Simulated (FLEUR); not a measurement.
**Energy of BaTe along an even scaling of the cell**

System: BaTe (Fm-3m, 2 atoms in the cell).
Method: Kohn-Sham DFT of a periodic cell, LDA, all-electron, no spin polarisation (FLEUR MaX-R8.1 (later development tree)).

The 5 runs differ only in the geometry, by an even scaling of the cell at fixed fractional positions. The structure derives from an entry of the Crystallography Open Database.

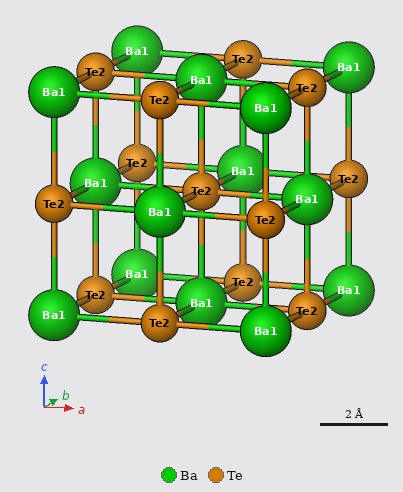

Figure 1. The structure of run 3 (ball-and-stick view of the cell 4 times as large as that of the calculation, set on its symmetry axes, seen slightly off an axis; atoms are numbered from 1 in the order of the input). An atom can appear more than once, as a periodic image.

## Input of run 3
```
<?xml version="1.0" encoding="UTF-8" standalone="no"?>
<fleurInput fleurInputVersion="0.39">
   <comment>
      BaTe                                                                                                
   </comment>
   <calculationSetup>
      <cutoffs Kmax="4.1" Gmax="12.7" GmaxXC="12.7" numbands="0"/>
      <scfLoop itmax="60" minDistance="0.00001" maxIterBroyd="15" imix="Anderson" alpha="0.05" precondParam="0.0" spinf="2.0" sdNocoIR="T"/>
      <coreElectrons ctail="T" frcor="F" kcrel="0" coretail_lmax="0"/>
      <xcFunctional name="vwn" relativisticCorrections="F"/>
      <magnetism jspins="1"/>
      <soc l_soc="F" theta="0.0" phi="0.0" spav="F"/>
      <expertModes spex="0" secvar="F"/>
      <geometryOptimization l_f="F" forcealpha="1.0" forcemix="BFGS" epsdisp="0.00001" epsforce="0.00001"/>
      <ldaU l_linMix="F" mixParam="0.05" spinf="1.0"/>
   </calculationSetup>
   <cell>
      <bzIntegration valenceElectrons="42.0" mode="hist" fermiSmearingEnergy="0.00183747">
         <kPointListSelection listName="default-1"/>
         <!-- k-points included here -->
         <xi:include xmlns:xi="http://www.w3.org/2001/XInclude" href="kpts.xml"> </xi:include>
      </bzIntegration>
      <!-- symmetry operations included here -->
      <xi:include xmlns:xi="http://www.w3.org/2001/XInclude" href="sym.xml"> </xi:include>
      <bulkLattice scale="1.0000000000">
         <bravaisMatrix>
            <row-1>    0.0000000000000000     6.4439660848860001     6.4439660848860001</row-1>
            <row-2>    6.4439660848860001     0.0000000000000000     6.4439660848860001</row-2>
            <row-3>    6.4439660848860001     6.4439660848860001     0.0000000000000000</row-3>
         </bravaisMatrix>
      </bulkLattice>
   </cell>
   <atomSpecies>
      <species name="Barium (Ba)" element="Ba" atomicNumber="56">
         <mtSphere radius="2.66" gridPoints="879" logIncrement="0.015"/>
         <atomicCutoffs lmax="10" lnonsphr="10"/>
         <electronConfig flipSpins="F">
            <coreConfig>(1s1/2) (2s1/2) (2p1/2) (2p3/2) (3s1/2) (3p1/2) (3p3/2) (4s1/2) (3d3/2) (3d5/2) (4p1/2) (4p3/2)</coreConfig>
            <valenceConfig>(5s1/2) (4d3/2) (4d5/2) (5p1/2) (5p3/2) (6s1/2)</valenceConfig>
         </electronConfig>
         <energyParameters s="6" p="5" d="4" f="4"/>
         <lo type="SCLO" l="0" n="5" eDeriv="0"/>
         <lo type="HELO" l="1" n="6" eDeriv="0"/>
         <lo type="HELO" l="1" n="6" eDeriv="1"/>
         <lo type="HELO" l="2" n="5" eDeriv="0"/>
         <lo type="HELO" l="2" n="5" eDeriv="1"/>
         <lo type="SCLO" l="3" n="4" eDeriv="2"/>
      </species>
      <species name="Tellurium (Te)" element="Te" atomicNumber="52">
         <mtSphere radius="2.66" gridPoints="879" logIncrement="0.015"/>
         <atomicCutoffs lmax="10" lnonsphr="10"/>
         <electronConfig flipSpins="F">
            <coreConfig>(1s1/2) (2s1/2) (2p1/2) (2p3/2) (3s1/2) (3p1/2) (3p3/2) (4s1/2) (3d3/2) (3d5/2)</coreConfig>
            <valenceConfig>(4p1/2) (4p3/2) (5s1/2) (4d3/2) (4d5/2) (5p1/2) (5p3/2)</valenceConfig>
            <stateOccupation state="(5p1/2)" spinUp="0.666667" spinDown="0.666667"/>
            <stateOccupation state="(5p3/2)" spinUp="1.333333" spinDown="1.333333"/>
         </electronConfig>
         <energyParameters s="5" p="5" d="5" f="4"/>
         <lo type="SCLO" l="1" n="4" eDeriv="0"/>
         <lo type="SCLO" l="1" n="4" eDeriv="1"/>
         <lo type="SCLO" l="2" n="4" eDeriv="0"/>
         <lo type="SCLO" l="2" n="4" eDeriv="1"/>
         <lo type="SCLO" l="0" n="5" eDeriv="2"/>
         <lo type="SCLO" l="3" n="4" eDeriv="2"/>
      </species>
   </atomSpecies>
   <atomGroups>
      <atomGroup species="Barium (Ba)">
         <relPos label="                   1">.0000000000 .0000000000 .0000000000</relPos>
         <force calculate="T" relaxXYZ="TTT"/>
      </atomGroup>
      <atomGroup species="Tellurium (Te)">
         <relPos label="                   2">1.000/2.000 1.000/2.000 1.000/2.000</relPos>
         <force calculate="T" relaxXYZ="TTT"/>
      </atomGroup>
   </atomGroups>
   <output dos="F" band="F" slice="F">
      <checks vchk="F" cdinf="F"/>
      <bandDOS minEnergy="-.5*Htr" maxEnergy="0.5*Htr" sigma="0.015" storeEVData="T"/>
      <vacuumDOS vacdos="F" integ="F" star="F" nstars="0" locx1="0.0" locy1="0.0" locx2="0.0" locy2="0.0" nstm="0" tworkf="0.0"/>
      <unfoldingBand unfoldBand="F" supercellX="1" supercellY="1" supercellZ="1"/>
      <plotting iplot="0" polar="F">
         <plot TwoD="T" vec1="  1.0  0.0  0.0" vec2="  0.0  1.0  0.0" vec3="  0.0  0.0  1.0" zero="  0.0  0.0  0.0" file="plot"/>
      </plotting>
      <chargeDensitySlicing numkpt="0" minEigenval="0.0" maxEigenval="0.0" nnne="0" pallst="F"/>
      <specialOutput eonly="F"/>
      <moessbauerParams electricFieldGradient="T" isomerShift="T" coreHyperfine="T" valenceHyperfine="T"/>
      <magneticCircularDichroism mcd="F" energyLo="-10.0" energyUp="0.0"/>
   </output>
  <!-- We include the file relax.xml here to enable relaxations (see documentation) -->
  <xi:include xmlns:xi="http://www.w3.org/2001/XInclude" href="relax.xml"> <xi:fallback/> </xi:include>
</fleurInput>
```

Command:
```bash
inpgen -f crystal.txt -profile fastHighL; fleur_MPI
```

Lattice vectors (Å) and fractional positions of run 3:
```
   0.000000    3.410000    3.410000
   3.410000    0.000000    3.410000
   3.410000    3.410000    0.000000
Ba  0.000000  0.000000  0.000000
Te  0.500000  0.500000  0.500000
```

Run 4 has the same physical settings and fractional positions; its lattice vectors (Å) are:
```
   0.000000    3.454874    3.454874
   3.454874    0.000000    3.454874
   3.454874    3.454874    0.000000
```

## Results, with one run withheld

```csv
run,volume per atom (Å³),"free energy per atom, from the lowest run given (meV)",gap on the mesh (eV)
1,37.273,30.17,1.21
2,38.066,15.54,1.27
3,39.652,0.00,1.37
4,41.238,?,?
5,42.031,4.49,1.49
```

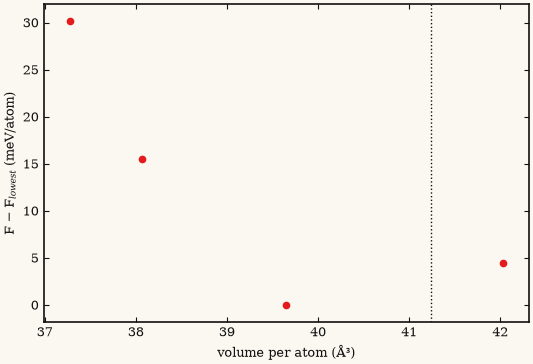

Figure 2. Free energy per atom of the runs given; the dotted line marks run 4.

Estimate the energy of run 4 from the others.

A quadratic polynomial in V^(−2/3) (the Birch–Murnaghan form), fitted to the 4 runs given, misses them by at most 0.03 meV per atom. With x = V^(−2/3) − 0.08668 Å⁻², it reads F = 2.8382 + 5153 x + 1.4076e+06 x² (meV per atom). At run 4 it gives −0.26 meV per atom, and the run itself gives −0.21. The fit has its minimum at 40.460 Å³ per atom, where V d²F/dV² gives 35.7 GPa: the bulk modulus at this level, since symmetry fixes the shape and the positions. The gap on the mesh goes, without turning, from 1.21 eV in run 1 to 1.49 eV in run 5; run 4 has 1.45 eV. These are gaps of this functional on this mesh, which can miss the band edges; they aren't the measured gap.

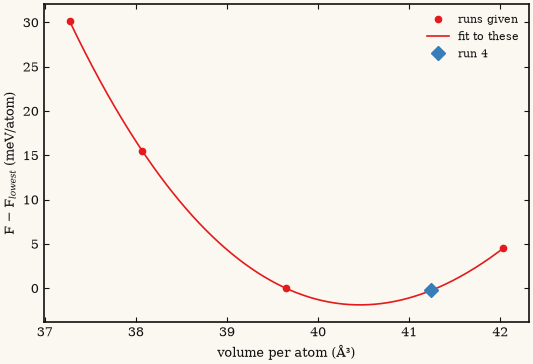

Figure 3. The fit and the withheld run.

## Output (run 4)
```
Welcome to FLEUR        (www.flapw.de)
      MaX-Release 8.1          (www.max-centre.eu)

 ========== k-point set info ==========
 Selected k-point list: default-1
 k-point list type: mesh
 7 x 7 x 7
 Number of k points: 20

 ------------Calculation Setup---------------------------
 Number of MPI-tasks      :            1
 Number of PE/node        :            1
 Number of OMP-threads    :            1
 Most efficient MPI parallelization for:
           1           2           4           5          10          20
 Additional eigenvalue parallelization possible
 Number of basis functions:          742
 Approximate size of matrices (H+S) per k-point:         0.008 GB
 --------------------------------------------------------

 Iteration:     1   Distance:       4.42676189 me/bohr^3

 Iteration:     2   Distance:       4.14599510 me/bohr^3

 Iteration:     3   Distance:       1.73206691 me/bohr^3

 Iteration:     4   Distance:       0.65218366 me/bohr^3

 Iteration:     5   Distance:       0.55094562 me/bohr^3

 Iteration:     6   Distance:       0.05825139 me/bohr^3

 Iteration:     7   Distance:       0.05711281 me/bohr^3

 Iteration:     8   Distance:       0.00921515 me/bohr^3

 Iteration:     9   Distance:       0.00460847 me/bohr^3

 Iteration:    10   Distance:       0.00324351 me/bohr^3

 Iteration:    11   Distance:       0.00025425 me/bohr^3

 Iteration:    12   Distance:       0.00007313 me/bohr^3

 Iteration:    13   Distance:       0.00003310 me/bohr^3

 Iteration:    14   Distance:       0.00000149 me/bohr^3

 ********************************************************************
 Run finished successfully
 Stop message:
   all done
 ********************************************************************
```

Run times: 5 timed runs behind this (LDA equation of state; inputs of 2 atoms) took 31 to 36 s of wall time each (median 34 s), on one thread of Intel Xeon 6975P-C (Granite Rapids). The hosts were shared with other jobs, which can slow a run.
